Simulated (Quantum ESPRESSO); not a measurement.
**TlCl (Pm-3m): functionals and potentials for phonons**

How much do the vibrations of TlCl (Pm-3m) move from one level of theory to another?

Main program and level: Quantum ESPRESSO 7.5; DFT LDA, scalar-relativistic, plane waves, PseudoDojo norm-conserving pseudopotentials.

The database entry behind the starting cell differs from later determinations by our own check (0.1 to 0.3 % short, probably kX units), so it need not match the best structure at ambient conditions.

### Step 1. Set-up

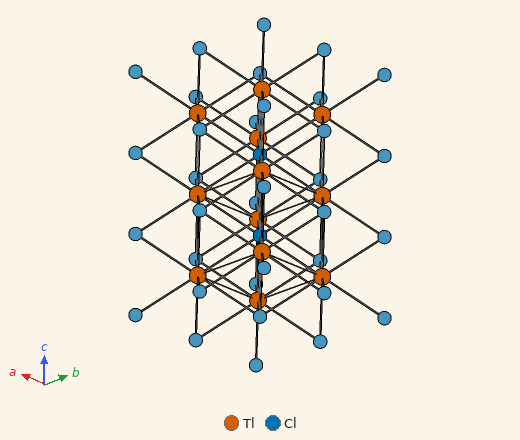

Start, viewed from a free direction; thallium orange, chlorine blue. 1×1×2 cells are drawn. Some periodic images of atoms are drawn too.

Structure file:

```cif
data_structure
_symmetry_space_group_name_H-M 'Pm-3m'
_symmetry_Int_Tables_number 221
_cell_length_a 3.8340
_cell_length_b 3.8340
_cell_length_c 3.8340
_cell_angle_alpha 90.000
_cell_angle_beta 90.000
_cell_angle_gamma 90.000
_cell_volume 56.36
loop_
_atom_site_label
_atom_site_type_symbol
_atom_site_symmetry_multiplicity
_atom_site_Wyckoff_symbol
_atom_site_fract_x
_atom_site_fract_y
_atom_site_fract_z
_atom_site_occupancy
Tl1 Tl 1 a 0.00000 0.00000 0.00000 1
Cl1 Cl 1 b 0.50000 0.50000 0.50000 1
```

### Step 2. A first look

Before anything dear is run, a loose run with smearing shows whether this is a metal and how far the cell is from rest.

File probe.in:

```
&control
   calculation = 'scf'
   prefix = 'x'
   outdir = './tmp'
   pseudo_dir = './pseudo'
   tprnfor = .true.
   tstress = .true.
   verbosity = 'high'
/
&system
   ibrav = 1
   celldm(1) = 7.24520996
   nat = 2
   ntyp = 2
   ecutwfc = 62.0
   occupations = 'smearing'
   smearing = 'gaussian'
   degauss = 0.01
/
&electrons
   conv_thr = 1.0d-07
   mixing_beta = 0.7
   electron_maxstep = 100
/
ATOMIC_SPECIES
 Tl    204.3800  Tl.upf
 Cl     35.4500  Cl.upf
ATOMIC_POSITIONS crystal
 Tl     0.000000000   0.000000000   0.000000000
 Cl     0.500000000   0.500000000   0.500000000
K_POINTS automatic
 6 6 6 0 0 0
```

Run with:

```sh
> OMP_NUM_THREADS=1 mpirun -n 4 pw.x -nk 4 -in probe.in > probe.out
```

Log:

```text
[banners, grids, parts of the stress and lines that vanish by symmetry left out]
Program PWSCF v.7.5
     bravais-lattice index     =            1
     lattice parameter (alat)  =       7.2452  a.u.
[...]
kinetic-energy cutoff     =      62.0000  Ry
     charge density cutoff     =     248.0000  Ry
     scf convergence threshold =      1.0E-07
[...]
Exchange-correlation= SLA  PW   NOGX NOGC
                           (   1   4   0   0   0   0   0)
[...]
48 Sym. Ops., with inversion, found
[...]
(     0          1          0      )
                  (     0          0          1      )
[...]
(  0.0000000  1.0000000  0.0000000 )
                  (  0.0000000  0.0000000  1.0000000 )
[...]
(     0         -1          0      )
                  (     0          0          1      )
[...]
(  0.0000000 -1.0000000  0.0000000 )
[...]
(     0          0          1      )
                  (     1          0          0      )
[...]
( -1.0000000  0.0000000  0.0000000 )
                  (  0.0000000  1.0000000  0.0000000 )
[...]
number of k points=    20  Gaussian smearing, width (Ry)=  0.0100
[...]
End of self-consistent calculation
[...]
the Fermi energy is     6.3451 ev
!    total energy              =    -154.27807742 Ry
[...]
convergence has been achieved in   7 iterations
[...]
atom    1 type  1   force =     0.00000000    0.00000000    0.00000000
     atom    2 type  2   force =     0.00000000    0.00000000    0.00000000
[...]
Total force =     0.000000     Total SCF correction =     0.000000
[...]
total   stress  (Ry/bohr**3)                   (kbar)     P=      -32.01
[...]
XML data file, charge density, pseudopotentials, collected wavefunctions

   JOB DONE.
```

The job ended after 4.4 s (4 MPI ranks of Intel Xeon at 2.70GHz, shared host; 16 s of CPU time).

Read from the output:

- volume per atom: 28.18 Å³
- pressure: -3.201 GPa
- gap on the k-mesh: 1.870 eV

A gap of 1.9 eV opens on this mesh, so the crystal is taken as an insulator; the start stands at -3.2 GPa.

### Step 3. Relaxation

The relaxation runs at a cutoff a fifth above that of the response, since stress converges more slowly with the basis than frequencies do. Forces and stress are brought to rest with tight thresholds.

File relax.in:

```
&control
   calculation = 'vc-relax'
   prefix = 'x'
   outdir = './tmp'
   pseudo_dir = './pseudo'
   tprnfor = .true.
   tstress = .true.
   forc_conv_thr = 2.0d-05
   etot_conv_thr = 1.0d-07
   nstep = 40
/
&system
   ibrav = 1
   celldm(1) = 7.24520996
   nat = 2
   ntyp = 2
   ecutwfc = 74
   occupations = 'fixed'
   nbnd = 12
/
&electrons
   conv_thr = 1.0d-11
   mixing_beta = 0.7
   electron_maxstep = 100
/
&ions
/
&cell
   press_conv_thr = 0.2
/
ATOMIC_SPECIES
 Tl    204.3800  Tl.upf
 Cl     35.4500  Cl.upf
ATOMIC_POSITIONS crystal
 Tl     0.000000000   0.000000000   0.000000000
 Cl     0.500000000   0.500000000   0.500000000
K_POINTS automatic
 6 6 6 0 0 0
```

Run with:

```sh
> OMP_NUM_THREADS=1 mpirun -n 4 pw.x -nk 4 -in relax.in > relax.out
```

Log:

```text
[banners, grids, parts of the stress and lines that vanish by symmetry left out]
[banner, memory and clock lines left out]
Program PWSCF v.7.5

[...]
kinetic-energy cutoff     =      74.0000  Ry
     charge density cutoff     =     296.0000  Ry
     scf convergence threshold =      1.0E-11
[...]
energy convergence thresh.=      1.0E-07
     force convergence thresh. =      2.0E-05
     press convergence thresh. =      2.0E-01
     Exchange-correlation= SLA  PW   NOGX NOGC
                           (   1   4   0   0   0   0   0)
[...]
48 Sym. Ops., with inversion, found
[...]
number of k points=    20
[...]
End of self-consistent calculation
[...]
highest occupied, lowest unoccupied level (ev):     5.0674    6.9376
!    total energy              =    -154.27812318 Ry
[...]
convergence has been achieved in  10 iterations
[...]
atom    1 type  1   force =     0.00000000    0.00000000    0.00000000
     atom    2 type  2   force =     0.00000000    0.00000000    0.00000000
     Total force =     0.000000     Total SCF correction =     0.000000
[...]
total   stress  (Ry/bohr**3)                   (kbar)     P=      -31.84
[...]
number of bfgs steps    =   0
[...]
CELL_PARAMETERS (alat=  7.24520996)
[...]
ATOMIC_POSITIONS (crystal)
Tl               0.0000000000        0.0000000000        0.0000000000
Cl               0.5000000000        0.5000000000        0.5000000000
[...]
New effective cutoffs (rho, wfc):  298.79   74.80
[...]
End of self-consistent calculation
[...]
highest occupied, lowest unoccupied level (ev):     5.2971    7.1277
!    total energy              =    -154.27938137 Ry
[...]
convergence has been achieved in   7 iterations
[...]
atom    1 type  1   force =     0.00000000    0.00000000    0.00000000
     atom    2 type  2   force =     0.00000000    0.00000000    0.00000000
     Total force =     0.000000     Total SCF correction =     0.000000
[...]
total   stress  (Ry/bohr**3)                   (kbar)     P=      -28.39
[...]
number of bfgs steps    =   1
[...]
WARNING: bfgs curvature condition failed, Theta= 0.907
[...]
CELL_PARAMETERS (alat=  7.24520996)
[...]
ATOMIC_POSITIONS (crystal)
Tl               0.0000000000        0.0000000000        0.0000000000
Cl               0.5000000000        0.5000000000        0.5000000000
[...]
New effective cutoffs (rho, wfc):  303.72   76.04
[...]
End of self-consistent calculation
[...]
highest occupied, lowest unoccupied level (ev):     5.6534    7.4220
!    total energy              =    -154.28095782 Ry
[...]
convergence has been achieved in  10 iterations
[...]
atom    1 type  1   force =     0.00000000    0.00000000    0.00000000
     atom    2 type  2   force =     0.00000000    0.00000000    0.00000000
     Total force =     0.000000     Total SCF correction =     0.000000
[...]
total   stress  (Ry/bohr**3)                   (kbar)     P=      -22.50
[...]
number of bfgs steps    =   2
[...]
CELL_PARAMETERS (alat=  7.24520996)
[...]
ATOMIC_POSITIONS (crystal)
[...]
New effective cutoffs (rho, wfc):  311.36   77.95
[...]
End of self-consistent calculation
[...]
total   stress  (Ry/bohr**3)                   (kbar)     P=      -11.86
[...]
number of bfgs steps    =   3
[...]
CELL_PARAMETERS (alat=  7.24520996)
[...]
ATOMIC_POSITIONS (crystal)
[...]
New effective cutoffs (rho, wfc):  319.76   80.05
[...]
End of self-consistent calculation
[...]
highest occupied, lowest unoccupied level (ev):     6.8481    8.4050
!    total energy              =    -154.28301694 Ry
[...]
convergence has been achieved in  10 iterations
[...]
atom    1 type  1   force =     0.00000000    0.00000000    0.00000000
     atom    2 type  2   force =     0.00000000    0.00000000    0.00000000
     Total force =     0.000000     Total SCF correction =     0.000000
[...]
total   stress  (Ry/bohr**3)                   (kbar)     P=        2.17
[...]
number of bfgs steps    =   4
[...]
CELL_PARAMETERS (alat=  7.24520996)
[...]
ATOMIC_POSITIONS (crystal)
[...]
New effective cutoffs (rho, wfc):  318.47   79.73
[...]
End of self-consistent calculation
[...]
highest occupied, lowest unoccupied level (ev):     6.7500    8.3244
!    total energy              =    -154.28303092 Ry
[...]
convergence has been achieved in   9 iterations
[...]
atom    1 type  1   force =     0.00000000    0.00000000    0.00000000
     atom    2 type  2   force =     0.00000000    0.00000000    0.00000000
     Total force =     0.000000     Total SCF correction =     0.000000
[...]
total   stress  (Ry/bohr**3)                   (kbar)     P=       -0.15
[...]
number of bfgs steps    =   5
[...]
CELL_PARAMETERS (alat=  7.24520996)
[...]
ATOMIC_POSITIONS (crystal)
[...]
New effective cutoffs (rho, wfc):  318.56   79.75
[...]
End of self-consistent calculation
[...]
highest occupied, lowest unoccupied level (ev):     6.7565    8.3297
!    total energy              =    -154.28303100 Ry
[...]
convergence has been achieved in   7 iterations
[...]
atom    1 type  1   force =     0.00000000    0.00000000    0.00000000
     atom    2 type  2   force =     0.00000000    0.00000000    0.00000000
     Total force =     0.000000     Total SCF correction =     0.000000
[...]
total   stress  (Ry/bohr**3)                   (kbar)     P=       -0.00
[...]
bfgs converged in   7 scf cycles and   6 bfgs steps
[...]
End of BFGS Geometry Optimization
     Final enthalpy           =    -154.2830309980 Ry
     File ./tmp/x.bfgs deleted, as requested
[...]
CELL_PARAMETERS (alat=  7.24520996)
[...]
ATOMIC_POSITIONS (crystal)
Tl               0.0000000000        0.0000000000        0.0000000000
Cl               0.5000000000        0.5000000000        0.5000000000
[...]
Final scf calculation at the relaxed structure.
[...]
kinetic-energy cutoff     =      74.0000  Ry
     charge density cutoff     =     296.0000  Ry
     scf convergence threshold =      1.0E-13
[...]
press convergence thresh. =      2.0E-01
     Exchange-correlation= SLA  PW   NOGX NOGC
                           (   1   4   0   0   0   0   0)
[...]
48 Sym. Ops., with inversion, found
[...]
number of k points=    20
[...]
c_bands:  1 eigenvalues not converged
     c_bands:  1 eigenvalues not converged
[...]
End of self-consistent calculation
[...]
highest occupied, lowest unoccupied level (ev):     6.7565    8.3297
!    total energy              =    -154.28302744 Ry
[...]
convergence has been achieved in  11 iterations
[...]
atom    1 type  1   force =     0.00000000    0.00000000    0.00000000
     atom    2 type  2   force =     0.00000000    0.00000000    0.00000000
     Total force =     0.000000     Total SCF correction =     0.000000
[...]
total   stress  (Ry/bohr**3)                   (kbar)     P=        0.02
[...]
XML data file, charge density, pseudopotentials, collected wavefunctions
```

Elapsed: 37 s, on 4 MPI ranks.

Step by step:

| step | energy less that of the first step (eV) | largest force (eV/Å) | pressure (GPa) | volume (Å³) |
| --- | --- | --- | --- | --- |
| 1 | 0.0000 | 0.0000 | -3.18 | 56.36 |
| 2 | -0.0171 | 0.0000 | -2.84 | 55.45 |
| 3 | -0.0386 | 0.0000 | -2.25 | 54.10 |
| 4 | -0.0600 | 0.0000 | -1.19 | 52.12 |
| 5 | -0.0666 | 0.0000 | 0.22 | 50.08 |
| 6 | -0.0668 | 0.0000 | -0.01 | 50.39 |
| 7 | -0.0668 | 0.0000 | 0.00 | 50.37 |
| 8 | -0.0667 | 0.0000 | 0.00 | 50.37 |

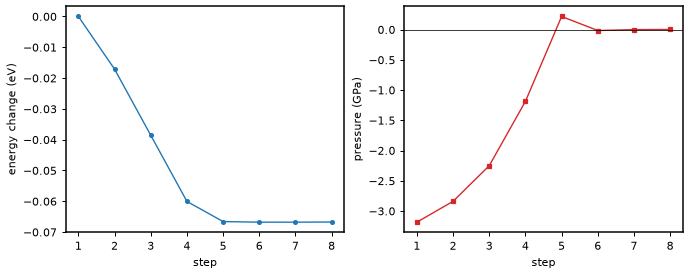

Energy and pressure along the relaxation.

| conventional cell, symmetrised | before | after | change |
| --- | --- | --- | --- |
| a (Å) | 3.834 | 3.693 | -3.7 % |
| b (Å) | 3.834 | 3.693 | -3.7 % |
| c (Å) | 3.834 | 3.693 | -3.7 % |
| volume (Å³/atom) | 28.18 | 25.18 | -10.6 % |

The relaxed structure:

```
CELL_PARAMETERS angstrom
3.69304 0.00000 0.00000
0.00000 3.69304 0.00000
0.00000 0.00000 3.69304
ATOMIC_POSITIONS crystal
Tl 0.00000 0.00000 0.00000
Cl 0.50000 0.50000 0.50000
```

The last row of the table of steps is pw.x's closing run on a basis chosen anew for the final cell, so its energy can jump.

Read from the output:

| Item | Value |
| --- | --- |
| volume per atom | 25.18 Å³ |
| pressure | 0.002 GPa |
| gap on the k-mesh | 1.573 eV |

The volume changes by -10.6 % from the cell with which this run began.

### Step 4. Self-consistent run for the response

The response is built on this ground state, so it is converged far tighter than an energy would need. With a gap, occupations are fixed, which also allows the response to an electric field.

File scf.in:

```
&control
   calculation = 'scf'
   prefix = 'x'
   outdir = './tmp'
   pseudo_dir = './pseudo'
   tprnfor = .true.
   tstress = .true.
/
&system
   ibrav = 1
   celldm(1) = 6.97883131
   nat = 2
   ntyp = 2
   ecutwfc = 62.0
   occupations = 'fixed'
   nbnd = 12
/
&electrons
   conv_thr = 1.0d-12
   mixing_beta = 0.7
   electron_maxstep = 100
/
ATOMIC_SPECIES
 Tl    204.3800  Tl.upf
 Cl     35.4500  Cl.upf
ATOMIC_POSITIONS crystal
 Tl     0.000000000   0.000000000   0.000000000
 Cl     0.500000000   0.500000000   0.500000000
K_POINTS automatic
 6 6 6 0 0 0
```

Run with:

```sh
> OMP_NUM_THREADS=1 mpirun -n 4 pw.x -nk 4 -in scf.in > scf.out
```

Log:

```text
[banners, grids, parts of the stress and lines that vanish by symmetry left out]
[banner, memory and clock lines left out]
Program PWSCF v.7.5

[...]
kinetic-energy cutoff     =      62.0000  Ry
     charge density cutoff     =     248.0000  Ry
     scf convergence threshold =      1.0E-12
[...]
Exchange-correlation= SLA  PW   NOGX NOGC
                           (   1   4   0   0   0   0   0)
[...]
48 Sym. Ops., with inversion, found
[...]
number of k points=    20
[...]
End of self-consistent calculation
[...]
highest occupied, lowest unoccupied level (ev):     6.7566    8.3297
!    total energy              =    -154.28298093 Ry
[...]
convergence has been achieved in  11 iterations
[...]
atom    1 type  1   force =     0.00000000    0.00000000    0.00000000
     atom    2 type  2   force =     0.00000000    0.00000000    0.00000000
     Total force =     0.000000     Total SCF correction =     0.000000
[...]
total   stress  (Ry/bohr**3)                   (kbar)     P=       -0.22
[...]
XML data file, charge density, pseudopotentials, collected wavefunctions
```

The job ended after 4.1 s (4 MPI ranks).

This step gave:

```yaml
pressure: -0.02200 GPa
```

The cell stands at -0.022 GPa, close enough for phonons.

(Part 1 of 4 ends here.)

[Host names and launcher messages were left out of these logs when they were recorded.]

[Logs are printed without paths, hosts, clocks, repeated set-up lines and the standing remarks that a program may print on its own settings, such as how far it seeks lower states.]

[Hosts, paths, dates, database ids (printed as entryN), source tags and the programs' standing remarks are cut or masked in the printed files.]
